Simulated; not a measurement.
# SrRu2As2 (I4/mmm): from the first guess to the electronic structure, part 2 of 3

Aim: bring SrRu2As2 (I4/mmm) to zero pressure, then compute its bands, density of states and charges.

DFT r²SCAN, scalar-relativistic, plane waves, PAW (the target; the first runs use scalar-relativistic PBE).

## Step 3: First run at r²SCAN

input.yaml reads:

```yaml
crystal:
  lattice:
    - [-2.0999006946, 2.0999006946, 5.6953161863]
    - [2.0999006946, -2.0999006946, 5.6953161863]
    - [2.0999006946, 2.0999006946, -5.6953161863]
  atoms:
    - { symbol: Sr, position: [0.0, 0.0, 0.0] }
    - { symbol: As, position: [0.6416963239, 0.6416963239, 0.0] }
    - { symbol: As, position: [0.3583036761, 0.3583036761, 0.0] }
    - { symbol: Ru, position: [0.25, 0.75, 0.5] }
    - { symbol: Ru, position: [0.75, 0.25, 0.5] }
basis:
  ecutwfc: 500
  ecutrho_ratio: 4
kpoints:
  mp_grid: { grid: [14, 14, 14] }
hamiltonian:
  xc: r2scan
scf:
  occupations: { method: gaussian, width: 0.05 }
output:
  forces: true
  stress: true
  eigenvalues: true
relax:
  f_tol: 0.02
  max_steps: 40
  cell: { stress_tol: 0.2, fix: [volume] }
```

Launch:

```
> dft run input.yaml --threads 4 --pin off --max-ram 10240MiB --backend cpu --events-out ev --progress --plain --runs-dir out
```

What it wrote:

```text
Warning: RAYON_NUM_THREADS=4 ignored (pool sized by the plan → 4); use --threads N
basis.fft_grid_basis auto: the FFT boxes are laid along the combinations [[1, 0, 1], [0, 1, 1], [0, 0, 1]] of the cell's own vectors, 4.200, 4.200 and 6.423 Å long. The dense box has 32×32×48 points. Along the cell's own vectors, as sized, it would have 48×48×48, 2.25 times as many. Of the 16 symmetry operations that the crystal satisfies within crystal.symmetry.tolerance (time reversal apart; of a slab, those that keep its plane) the dense box along the cell's own vectors carries 16, and the one as laid loses 12 of those. basis.fft_grid_basis: typed keeps the cell's own vectors: state it where this run's energies or levels are differenced outside the engine with another run's, or held beside a run that keeps those vectors.
[... 2 set-up lines as earlier in the session ...]
Pseudopotential: Sr, paw, valence charge 10, recommended cutoff 500 eV (meta_gga), Sr.paw
Pseudopotential: As, paw, valence charge 15, recommended cutoff 500 eV (meta_gga), As.paw
Pseudopotential: Ru, paw, valence charge 16, recommended cutoff 500 eV (meta_gga), Ru.paw
Functional definition: r2SCAN
  parameter k0 = 0.174
  parameter k1 = 0.065
  parameter a1 = 4.9479
  exchange = r2scan_x(k0 = k0, k1 = k1, a1 = a1)
  correlation = r2scan_c
Crystal: 5 atoms, lattice volume = 100.456 Å³
Basis set: ecut = 500 eV, 2533 PW (Γ), FFT grids on a1+a3, a2+a3, a3, exchange–correlation on 128×128×192 points (64 copies of the dense FFT grid, shifted against one another)
Bands: 44, of which v1, the nominal top of the filled ones, is band 36 counted from 1 (35 counted from 0)
[... 2 set-up lines as earlier in the session ...]
k-points: 244 of 2744
[... 4 set-up lines as earlier in the session ...]
PAW frozen core: Sr, regenerated for the run's functional (the file was generated under x = pbe(κ = 0.804, μ = 0.2195149727645171), c = pbe(β = 0.06672455060314922))
PAW frozen core: As, regenerated for the run's functional (the file was generated under x = pbe(κ = 0.804, μ = 0.2195149727645171), c = pbe(β = 0.06672455060314922))
PAW frozen core: Ru, regenerated for the run's functional (the file was generated under x = pbe(κ = 0.804, μ = 0.2195149727645171), c = pbe(β = 0.06672455060314922))
PAW one-centre angular grid: Sr, 302 points (default); XC on 160 Gauss nodes
PAW one-centre angular grid: As, 590 points (default); XC on 160 Gauss nodes
PAW one-centre angular grid: Ru, 590 points (default); XC on 160 Gauss nodes
[... 2 set-up lines as earlier in the session ...]
Functional: x = r2scan, c = r2scan; τ floored in thin density (d = 2e-4 eV/Å³)
SCF iter   1: F=—  HF=-25069.472556 eV  |F-HF|=—  |Δ(HF+E_count)|=         —  Δρ=6.99e-3  dr2=1.11e-1  dr2_τ=2.71e-2  ethr=1.77e-3  ⟨swp⟩=7.7  Hψ=46458  notcnv=0  defer=29
preconditioner: auto → Kerker (q_TF=auto, 2.581 Å⁻¹)  [metal: Δε(μ)=0.007 eV  Ē_g=9.931 eV  σ=0.050 eV  W_gap=0.08  n_scr=32 (ndim 8)  ℏωp=21.6 eV  f_vac=0.001  D(μ)=1.55/eV (n_scr^D=10)]
SCF iter   2: F=—  HF=-25069.526551 eV  |F-HF|=—  |Δ(HF+E_count)|=   5.40e-2  Δρ=4.15e-3  dr2=3.25e-2  dr2_τ=1.44e-3  ethr=1.54e-4  ⟨swp⟩=2.8  Hψ=18619  notcnv=0  defer=753
SCF iter   3: F=—  HF=-25069.523758 eV  |F-HF|=—  |Δ(HF+E_count)|=   2.79e-3  Δρ=1.83e-3  dr2=1.44e-2  dr2_τ=3.08e-4  ethr=4.52e-5  ⟨swp⟩=1.8  Hψ=10635  notcnv=0  defer=753
SCF iter   4: F=—  HF=-25069.520888 eV  |F-HF|=—  |Δ(HF+E_count)|=   2.87e-3  Δρ=8.38e-4  dr2=1.34e-3  dr2_τ=2.34e-5  ethr=2.00e-5  ⟨swp⟩=2.1  Hψ=13651  notcnv=0  defer=753
SCF iter   5: F=—  HF=-25069.520693 eV  |F-HF|=—  |Δ(HF+E_count)|=   1.95e-4  Δρ=4.16e-4  dr2=2.86e-4  dr2_τ=2.03e-5  ethr=1.87e-6  ⟨swp⟩=2.0  Hψ=16539  notcnv=0  defer=753
SCF iter   6: F=—  HF=-25069.520663 eV  |F-HF|=—  |Δ(HF+E_count)|=   2.96e-5  Δρ=1.50e-4  dr2=3.28e-5  dr2_τ=1.41e-6  ethr=3.97e-7  ⟨swp⟩=2.0  Hψ=16648  notcnv=0  defer=753
SCF iter   7: F=—  HF=-25069.520674 eV  |F-HF|=—  |Δ(HF+E_count)|=   1.04e-5  Δρ=5.21e-5  dr2=6.84e-6  dr2_τ=2.20e-7  ethr=4.56e-8  ⟨swp⟩=2.2  Hψ=19180  notcnv=0  defer=753
SCF iter   8: F=—  HF=-25069.520674 eV  |F-HF|=—  |Δ(HF+E_count)|=   1.08e-7  Δρ=1.37e-5  dr2=4.49e-7  dr2_τ=6.07e-9  ethr=9.50e-9  ⟨swp⟩=2.0  Hψ=14010  notcnv=0  defer=753
SCF iter   9: F=-25069.520674 eV  HF=-25069.520674 eV  |F-HF|=6.84e-10  |Δ(HF+E_count)|=   2.14e-8  Δρ=3.42e-6  dr2=1.83e-8  dr2_τ=8.60e-10  ethr=1.39e-10  ⟨swp⟩=11.9  Hψ=50779  notcnv=0
SCF 1 converged in 9 iterations: F = -25069.520674 eV  dr2 = 1.83e-8
relax step   1: F+E_penalty+E_count = -25069.52067371 eV  Δ(F+E_penalty+E_count) = +0.000e0 eV  max|allowed force component| = 4.403e-1 eV/Å  Δτ_max = 0.0000 Å  P = -2.548 GPa  Ω = 100.456 Å³  fix = [volume]  reactions: volume -2.548 GPa  (9 SCF iters, dr2 threshold 1.00e-7 eV, accepted)
Basis set: ecut = 500 eV, 2525 PW (Γ), FFT grids on a1+a3, a2+a3, a3, exchange–correlation on 128×128×192 points (64 copies of the dense FFT grid, shifted against one another)
[... 2 set-up lines as earlier in the session ...]
iter 1 solved again at ethr=6.19e-6 eV; its pass at ethr=3.10e-3 eV (dr2=4.46e-3 eV) is discarded
SCF iter   1: F=—  HF=-25069.518036 eV  |F-HF|=—  |Δ(HF+E_count)|=         —  Δρ=2.50e-3  dr2=4.27e-3  dr2_τ=1.43e-2  ethr=6.19e-6  ⟨swp⟩=2.1  Hψ=55951  notcnv=0
preconditioner: auto → Kerker (q_TF=auto, 2.581 Å⁻¹)  [metal: Δε(μ)=0.004 eV  Ē_g=9.960 eV  σ=0.050 eV  W_gap=0.04  n_scr=32 (ndim 8)  ℏωp=21.6 eV  f_vac=0.008  D(μ)=1.50/eV (n_scr^D=10)]
SCF iter   2: F=—  HF=-25069.536631 eV  |F-HF|=—  |Δ(HF+E_count)|=   1.86e-2  Δρ=1.45e-3  dr2=1.58e-3  dr2_τ=1.94e-5  ethr=5.93e-6  ⟨swp⟩=2.0  Hψ=19999  notcnv=0
SCF iter   3: F=—  HF=-25069.536654 eV  |F-HF|=—  |Δ(HF+E_count)|=   2.28e-5  Δρ=4.03e-4  dr2=3.08e-4  dr2_τ=2.25e-5  ethr=2.19e-6  ⟨swp⟩=2.0  Hψ=14122  notcnv=0
SCF iter   4: F=—  HF=-25069.536600 eV  |F-HF|=—  |Δ(HF+E_count)|=   5.43e-5  Δρ=1.66e-4  dr2=5.10e-5  dr2_τ=2.58e-6  ethr=4.28e-7  ⟨swp⟩=2.0  Hψ=17086  notcnv=0
SCF iter   5: F=—  HF=-25069.536593 eV  |F-HF|=—  |Δ(HF+E_count)|=   6.25e-6  Δρ=9.62e-5  dr2=1.28e-5  dr2_τ=3.80e-7  ethr=7.08e-8  ⟨swp⟩=2.0  Hψ=13219  notcnv=0
SCF iter   6: F=—  HF=-25069.536593 eV  |F-HF|=—  |Δ(HF+E_count)|=   9.14e-9  Δρ=2.35e-5  dr2=6.54e-7  dr2_τ=1.64e-8  ethr=1.78e-8  ⟨swp⟩=2.0  Hψ=14238  notcnv=0
SCF iter   7: F=-25069.536594 eV  HF=-25069.536594 eV  |F-HF|=3.35e-8  |Δ(HF+E_count)|=   3.12e-7  Δρ=7.97e-6  dr2=5.25e-8  dr2_τ=4.65e-9  ethr=6.94e-10  ⟨swp⟩=7.0  Hψ=46037  notcnv=0
SCF 2 converged in 7 iterations: F = -25069.536594 eV  dr2 = 5.25e-8
relax step   2: F+E_penalty+E_count = -25069.53659367 eV  Δ(F+E_penalty+E_count) = -1.592e-2 eV  max|allowed force component| = 1.577e-1 eV/Å  Δτ_max = 0.0393 Å  P = -0.556 GPa  Ω = 100.456 Å³  energy of the carried Pulay correction = -5.281e-18 eV  fix = [volume]  reactions: volume -0.556 GPa  (7 SCF iters, dr2 threshold 5.00e-7 eV, accepted)
Basis set: ecut = 500 eV, 2517 PW (Γ), FFT grids on a1+a3, a2+a3, a3, exchange–correlation on 128×128×192 points (64 copies of the dense FFT grid, shifted against one another)
iter 1 solved again at ethr=2.52e-7 eV; its pass at ethr=3.10e-3 eV (dr2=1.82e-4 eV) is discarded
SCF iter   1: F=—  HF=-25069.537984 eV  |F-HF|=—  |Δ(HF+E_count)|=         —  Δρ=7.00e-4  dr2=2.24e-4  dr2_τ=5.69e-4  ethr=2.52e-7  ⟨swp⟩=3.0  Hψ=51497  notcnv=0
preconditioner: auto → Kerker (q_TF=auto, 2.581 Å⁻¹)  [metal: Δε(μ)=0.021 eV  Ē_g=9.945 eV  σ=0.050 eV  W_gap=0.24  n_scr=32 (ndim 8)  ℏωp=21.6 eV  f_vac=0.009  D(μ)=1.51/eV (n_scr^D=10)]
SCF iter   2: F=—  HF=-25069.538384 eV  |F-HF|=—  |Δ(HF+E_count)|=   3.99e-4  Δρ=3.59e-4  dr2=4.93e-5  dr2_τ=2.23e-6  ethr=2.52e-7  ⟨swp⟩=2.0  Hψ=18004  notcnv=0
SCF iter   3: F=—  HF=-25069.538388 eV  |F-HF|=—  |Δ(HF+E_count)|=   4.48e-6  Δρ=7.92e-5  dr2=3.95e-6  dr2_τ=2.10e-7  ethr=6.85e-8  ⟨swp⟩=2.4  Hψ=16049  notcnv=0
SCF iter   4: F=-25069.538390 eV  HF=-25069.538390 eV  |F-HF|=6.19e-8  |Δ(HF+E_count)|=   1.39e-6  Δρ=1.60e-5  dr2=3.04e-7  dr2_τ=1.29e-8  ethr=6.94e-10  ⟨swp⟩=4.0  Hψ=46783  notcnv=0
SCF 3 converged in 4 iterations: F = -25069.538390 eV  dr2 = 3.04e-7
relax step   3: F+E_penalty+E_count = -25069.53838970 eV  Δ(F+E_penalty+E_count) = -1.796e-3 eV  max|allowed force component| = 5.232e-3 eV/Å  Δτ_max = 0.0098 Å  P = -0.895 GPa  Ω = 100.456 Å³  energy of the carried Pulay correction = -2.113e-17 eV  fix = [volume]  reactions: volume -0.895 GPa  (4 SCF iters, dr2 threshold 5.00e-7 eV, accepted)
[... 1 set-up line as earlier in the session ...]
iter 1 solved again at ethr=7.64e-6 eV; its pass at ethr=3.10e-3 eV (dr2=5.50e-3 eV) is discarded
SCF iter   1: F=—  HF=-25069.538263 eV  |F-HF|=—  |Δ(HF+E_count)|=         —  Δρ=1.12e-4  dr2=5.85e-7  dr2_τ=8.17e-7  ethr=7.64e-6  ⟨swp⟩=2.9  Hψ=69441  notcnv=0
eigensolver tolerance schedule: the retry pair's looser diagonalisation over-reported the residual by 9406.17 of it (diagonalisation noise at an unbounded share of the residual, at the tolerance the schedule requests for it); recorded, not acted on — ethr = c·dr2/N_el stays at c = 1.0e-1
preconditioner: auto → Kerker (q_TF=auto, 2.581 Å⁻¹)  [metal: Δε(μ)=0.021 eV  Ē_g=9.944 eV  σ=0.050 eV  W_gap=0.24  n_scr=32 (ndim 8)  ℏωp=21.6 eV  f_vac=0.009  D(μ)=1.51/eV (n_scr^D=10)]
SCF iter   2: F=—  HF=-25069.538339 eV  |F-HF|=—  |Δ(HF+E_count)|=   7.64e-5  Δρ=5.72e-5  dr2=2.33e-7  dr2_τ=9.93e-7  ethr=8.12e-10  ⟨swp⟩=3.9  Hψ=29662  notcnv=0
SCF iter   3: F=—  HF=-25069.538367 eV  |F-HF|=—  |Δ(HF+E_count)|=   2.79e-5  Δρ=9.68e-6  dr2=1.13e-7  dr2_τ=2.46e-8  ethr=3.24e-10  ⟨swp⟩=2.0  Hψ=17493  notcnv=0
SCF iter   4: F=—  HF=-25069.538367 eV  |F-HF|=—  |Δ(HF+E_count)|=   6.65e-8  Δρ=3.96e-6  dr2=1.73e-8  dr2_τ=4.00e-9  ethr=1.57e-10  ⟨swp⟩=2.0  Hψ=12597  notcnv=0
SCF iter   5: F=—  HF=-25069.538367 eV  |F-HF|=—  |Δ(HF+E_count)|=  5.31e-10  Δρ=1.93e-6  dr2=2.22e-9  dr2_τ=7.97e-10  ethr=2.40e-11  ⟨swp⟩=2.0  Hψ=14156  notcnv=0
SCF iter   6: F=-25069.538367 eV  HF=-25069.538367 eV  |F-HF|=1.53e-10  |Δ(HF+E_count)|=   2.16e-8  Δρ=4.71e-7  dr2=2.45e-10  dr2_τ=3.75e-11  ethr=1.11e-12  ⟨swp⟩=5.8  Hψ=41621  notcnv=0
SCF 4 converged in 6 iterations: F = -25069.538367 eV  dr2 = 2.45e-10
relax step   4: F+E_penalty+E_count = -25069.53836690 eV  Δ(F+E_penalty+E_count) = +2.280e-5 eV  max|allowed force component| = 5.229e-3 eV/Å  Δτ_max = 0.0000 Å  P = -0.895 GPa  Ω = 100.456 Å³  fix = [volume]  reactions: volume -0.895 GPa  stress off target by 9.06e-2 GPa on what of the cell is left free  SCF on the basis re-selected at this cell (its energy is not comparable with the rows above)  (6 SCF iters)
basis re-selected at this cell: Δ(F+E_penalty+E_count) = +2.280e-5 eV, ΔP = -0.000 GPa vs the last step (what re-selecting the basis moved, of the pressure what is left beyond the Pulay correction that the steps carried, after the strain that the cell walked since its last selection, with what the two solves' SCF thresholds leave and, on support functions, any second-order correction that the steps lacked; it is no measure of the basis error at this ecutwfc). This SCF's stress stands 9.06e-2 GPa from its target on what of the cell is left free (relax.cell.stress_tol is 2.00e-1 GPa) and its largest allowed force component is 5.23e-3 eV/Å (relax.f_tol is 2.00e-2 eV/Å): within both
SCF converged after 6 iterations
Free energy (F): -25069.538367 eV
Harris-Foulkes:  -25069.538367 eV  (|F-HF|=1.53e-10)
Internal energy: -25069.536485 eV  (E = F + TS)
E sigma→0 (E₀):  -25069.537426 eV
Entropy (-TS):   -0.001882 eV (-0.376 meV/atom)
Fermi energy:    13.875986 eV
--- Per-component energies (eV) ---
  E_band       = -861.715953
  E_kinetic    = 1488.757905
  E_local      = -8804.207400  (includes V_loc(G=0)·N_el)
  E_nonlocal   = -446.027200
  E_hartree    = 3896.622673
  E_xc         = -682.121778
  E_vxc        = -883.119330  (∫ρ·V_xc dr)
  E_paw        = -13374.282640  (= ΣΔE_a)
  E_vpaw       = -66.711484  (= ΣTr[D̂ρ^β])
  E_aug_tail   = 0.000168  (compensation charges beyond the density's cutoff)
  E_vtau       = 56.346649  (kinetic-family band-sum trace: ∫τ·v_τ [+ j·A + Jᵃ·Aᵃ] dr)
  E_ewald      = -7144.595450
  E_core_change = -3.682763  (= ΣΔE_core)
  E_smearing   = -0.001882  (= −TS)
  E_closure    = 0.000000  (closes the sum)
  Σ components = -25069.538367   (vs F -25069.538367, Δ=0.00e0)
--- Forces (eV/Å), atoms counted from 1 ---
  atom   1  Sr    -0.00000000     0.00000000     0.00000000
  atom   2  As     0.00000000    -0.00000000    -0.00522889
  atom   3  As     0.00000000    -0.00000000     0.00522889
  atom   4  Ru     0.00000000     0.00000000     0.00000000
  atom   5  Ru    -0.00000000     0.00000000     0.00000000
  max |Σ_I F_I| component: 3.47e-18 eV/Å
--- Stress (GPa, compression-positive) ---
       -0.940613      -0.000000       0.000000
       -0.000000      -0.940613       0.000000
        0.000000       0.000000      -0.804659
  P = ⅓ Tr σ = -0.8953 GPa (-8.953 kbar)
--- Band table (eV; the first three rows and the last of 244) ---
  k-point 0: bands = ["-60.5829", "-60.5411", "-30.0473", "-30.0473", "-29.8186", "-29.8186", "-29.7544", "-29.7004", "-23.2311", "-22.6978", "-22.6978", "-22.6953", "-22.6934", "-22.6922", "-22.6922", "-22.6867", "-22.6835", "-22.6789", "-22.6766", "-4.6316", "-4.6316", "-4.5915", "0.7350", "2.2202", "7.7244", "8.9851", "8.9851", "9.3084", "9.9279", "10.6286", "10.6286", "12.6822", "12.9711", "13.5182", "13.7463", "13.7463", "14.9890", "15.0964", "16.2383", "16.8653", "16.8653", "18.3952", "18.8068", "19.0012"]
  k-point 1: bands = ["-60.5819", "-60.5421", "-30.0489", "-30.0351", "-29.8318", "-29.8175", "-29.7528", "-29.7016", "-23.2304", "-22.6981", "-22.6980", "-22.6953", "-22.6947", "-22.6927", "-22.6910", "-22.6867", "-22.6836", "-22.6788", "-22.6766", "-4.6422", "-4.6379", "-4.5887", "0.8034", "2.2293", "7.8113", "8.8625", "9.0376", "9.3438", "10.0232", "10.4726", "10.6609", "12.6379", "12.9705", "13.3916", "13.5906", "13.6234", "14.9025", "15.1542", "16.0998", "16.8056", "17.1110", "18.3536", "18.9615", "19.1976"]
  k-point 2: bands = ["-60.5789", "-60.5450", "-30.0535", "-30.0006", "-29.8685", "-29.8144", "-29.7485", "-29.7048", "-23.2286", "-22.6991", "-22.6986", "-22.6967", "-22.6953", "-22.6940", "-22.6895", "-22.6869", "-22.6838", "-22.6785", "-22.6766", "-4.6691", "-4.6555", "-4.5811", "0.9922", "2.2560", "8.0114", "8.6392", "9.1858", "9.4585", "10.0378", "10.2542", "10.7312", "12.5409", "12.9173", "13.0874", "13.2336", "13.3132", "14.7251", "15.2683", "15.6311", "17.1065", "17.6851", "18.0211", "18.6685", "19.1287"]
  k-point 243: bands = ["-60.5829", "-60.5411", "-30.0473", "-30.0473", "-29.8186", "-29.8186", "-29.7545", "-29.7004", "-23.2305", "-22.6960", "-22.6960", "-22.6940", "-22.6940", "-22.6935", "-22.6930", "-22.6890", "-22.6833", "-22.6788", "-22.6768", "-4.6303", "-4.6303", "-4.6189", "1.2574", "1.6424", "7.7746", "8.9647", "8.9647", "9.3187", "9.9360", "10.5096", "10.5096", "12.1706", "13.5264", "14.0012", "14.0012", "14.2564", "14.6948", "15.0964", "16.3511", "17.6375", "17.6424", "17.6424", "18.6034", "19.2218"]
--- Relaxed structure (3 steps of the walk, 3 accepted, 1 SCFs on fresh bases) ---
  F+E_penalty+E_count = -25069.53836690 eV   max|allowed force component| = 5.229e-3 eV/Å   (the final SCF, on the basis selected at the relaxed cell)
  cell:  # Å, volume = 100.4559 Å³
    - [-2.088243539444272, 2.088243539444272, 5.759079334800949]
    - [2.088243539444272, -2.088243539444272, 5.759079334800949]
    - [2.088243539444272, 2.088243539444272, -5.759079334800949]
  atoms:
    - { symbol: Sr, position: [2.7412896445235013e-19, 2.741289644523499e-19, 7.021951644967453e-35] }
    - { symbol: As, position: [0.6442888803232328, 0.6442888803232328, 9.544867437448356e-34] }
    - { symbol: As, position: [0.355711119676767, 0.355711119676767, 1.2534654077874547e-33] }
    - { symbol: Ru, position: [0.25, 0.7499999999999999, 0.49999999999999994] }
    - { symbol: Ru, position: [0.7499999999999999, 0.25, 0.49999999999999994] }
```

Run time: 2.7 min. Hardware: 4 threads of Arm Neoverse V1, shared host; peak memory 1.3 GiB.

Relaxation path:

```tsv
step	energy from step 1 (meV/atom)	largest force component (eV/Å)	pressure (GPa)	volume (Å³/atom)
1	0.0	0.440	-2.55	20.091
2	-3.2	0.158	-0.56	20.091
3	-3.5	0.005	-0.90	20.091
4	-3.5	0.005	-0.90	20.091
```

Step 1 is the start. Step 4 repeats the geometry before it on a plane-wave basis chosen anew for the final cell, which leaves the energy as it was.

Read off: volume 20.091 Å³/atom, pressure -0.90 GPa, no gap.

## Step 4: Stepping to 19.971 Å³/atom, shape and atoms relaxed

input.yaml reads:

```yaml
crystal:
  lattice:
    - [-2.0840805941, 2.0840805941, 5.7475985223]
    - [2.0840805941, -2.0840805941, 5.7475985223]
    - [2.0840805941, 2.0840805941, -5.7475985223]
  atoms:
    - { symbol: Sr, position: [0.0, 0.0, 0.0] }
    - { symbol: As, position: [0.6442888803, 0.6442888803, 0.0] }
    - { symbol: As, position: [0.3557111197, 0.3557111197, 0.0] }
    - { symbol: Ru, position: [0.25, 0.75, 0.5] }
    - { symbol: Ru, position: [0.75, 0.25, 0.5] }
basis:
  ecutwfc: 500
  ecutrho_ratio: 4
kpoints:
  mp_grid: { grid: [14, 14, 14] }
hamiltonian:
  xc: r2scan
scf:
  occupations: { method: gaussian, width: 0.05 }
output:
  forces: true
  stress: true
  eigenvalues: true
relax:
  f_tol: 0.01
  max_steps: 40
  cell: { stress_tol: 0.1, fix: [volume] }
```

Launch:

```
> dft run input.yaml --threads 4 --pin off --max-ram 10240MiB --backend cpu --events-out ev --progress --plain --runs-dir out
```

What it wrote (excerpt; [...] marks lines left out):

```text
Warning: RAYON_NUM_THREADS=4 ignored (pool sized by the plan → 4); use --threads N
[...]
[... 5 set-up lines as earlier in the session ...]
[...]
Crystal: 5 atoms, lattice volume = 99.856 Å³
[...]
    - [2.085321925281748, 2.085321925281748, -5.7407578041852405]
  atoms:
    - { symbol: Sr, position: [-3.0181709269467706e-20, -3.0181709269467706e-20, -1.9204262910994134e-35] }
    - { symbol: As, position: [0.6438251058265492, 0.6438251058265492, -7.210784099020478e-35] }
    - { symbol: As, position: [0.35617489417345094, 0.35617489417345094, -6.177328448234017e-35] }
    - { symbol: Ru, position: [0.25, 0.7500000000000002, 0.5000000000000001] }
    - { symbol: Ru, position: [0.7500000000000002, 0.25, 0.5000000000000001] }
```

It took 2.6 min on 4 threads of Arm Neoverse V1, shared host; peak memory 1.3 GiB.

How the relaxation went:

```tsv
step	energy from step 1 (meV/atom)	largest force component (eV/Å)	pressure (GPa)	volume (Å³/atom)
1	0.0	0.083	-0.14	19.971
2	-0.1	0.024	-0.47	19.971
3	-0.1	0.001	-0.41	19.971
4	-0.1	0.001	-0.41	19.971
```

Step 1 is the start. Step 4 repeats the geometry before it on a plane-wave basis chosen anew for the final cell, which leaves the energy as it was.

Result: volume 19.971 Å³/atom, pressure -0.41 GPa, no gap.

## Step 5: Next volume: 19.871 Å³/atom, shape and atoms relaxed

input.yaml reads:

```yaml
crystal:
  lattice:
    - [-2.0818303781, 2.0818303781, 5.7311457983]
    - [2.0818303781, -2.0818303781, 5.7311457983]
    - [2.0818303781, 2.0818303781, -5.7311457983]
  atoms:
    - { symbol: Sr, position: [0.0, 0.0, 0.0] }
    - { symbol: As, position: [0.6438251058, 0.6438251058, 0.0] }
    - { symbol: As, position: [0.3561748942, 0.3561748942, 0.0] }
    - { symbol: Ru, position: [0.25, 0.75, 0.5] }
    - { symbol: Ru, position: [0.75, 0.25, 0.5] }
basis:
  ecutwfc: 500
  ecutrho_ratio: 4
kpoints:
  mp_grid: { grid: [14, 14, 14] }
hamiltonian:
  xc: r2scan
scf:
  occupations: { method: gaussian, width: 0.05 }
output:
  forces: true
  stress: true
  eigenvalues: true
relax:
  f_tol: 0.01
  max_steps: 40
  cell: { stress_tol: 0.1, fix: [volume] }
```

Launch:

```
> dft run input.yaml --threads 4 --pin off --max-ram 10240MiB --backend cpu --events-out ev --progress --plain --runs-dir out
```

What it wrote (excerpt; [...] marks lines left out):

```text
Warning: RAYON_NUM_THREADS=4 ignored (pool sized by the plan → 4); use --threads N
[...]
[... 5 set-up lines as earlier in the session ...]
[...]
Crystal: 5 atoms, lattice volume = 99.356 Å³
[...]
    - [2.0842596980672368, 2.0842596980672368, -5.717793649288322]
  atoms:
    - { symbol: Sr, position: [-1.513417680362775e-20, -1.513417680362766e-20, 5.565137507637979e-35] }
    - { symbol: As, position: [0.6434604867777197, 0.6434604867777197, -8.816302234976719e-35] }
    - { symbol: As, position: [0.35653951322228017, 0.35653951322228017, -6.669695238186255e-35] }
    - { symbol: Ru, position: [0.24999999999999994, 0.7500000000000001, 0.5000000000000001] }
    - { symbol: Ru, position: [0.7500000000000001, 0.24999999999999994, 0.5000000000000001] }
```

Run time: 2.7 min. Hardware: 4 threads of Arm Neoverse V1, shared host; peak memory 1.3 GiB.

The steps of the relaxation:

```tsv
step	energy from step 1 (meV/atom)	largest force component (eV/Å)	pressure (GPa)	volume (Å³/atom)
1	0.0	0.065	0.23	19.871
2	-0.1	0.019	-0.08	19.871
3	-0.1	0.001	-0.05	19.871
4	-0.1	0.002	-0.05	19.871
```

Step 1 is the start. Step 4 repeats the geometry before it on a plane-wave basis chosen anew for the final cell, which leaves the energy as it was.

In short: volume 19.871 Å³/atom, pressure -0.05 GPa, metallic.

## Step 6: The way to zero pressure

```tsv
step	level	mesh	relaxed	volume (Å³/atom)	pressure (GPa)
2	PBE	6×6×6	all	20.091	0.01
3	r²SCAN	14×14×14	shape, atoms	20.091	-0.90
4	r²SCAN	14×14×14	shape, atoms	19.971	-0.41
5	r²SCAN	14×14×14	shape, atoms	19.871	-0.05
```

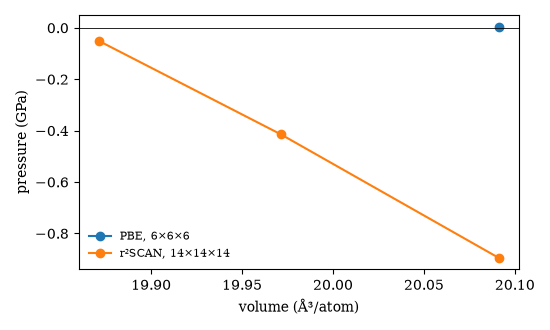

Pressure against volume, run by run.

[end of part 2 of 3]
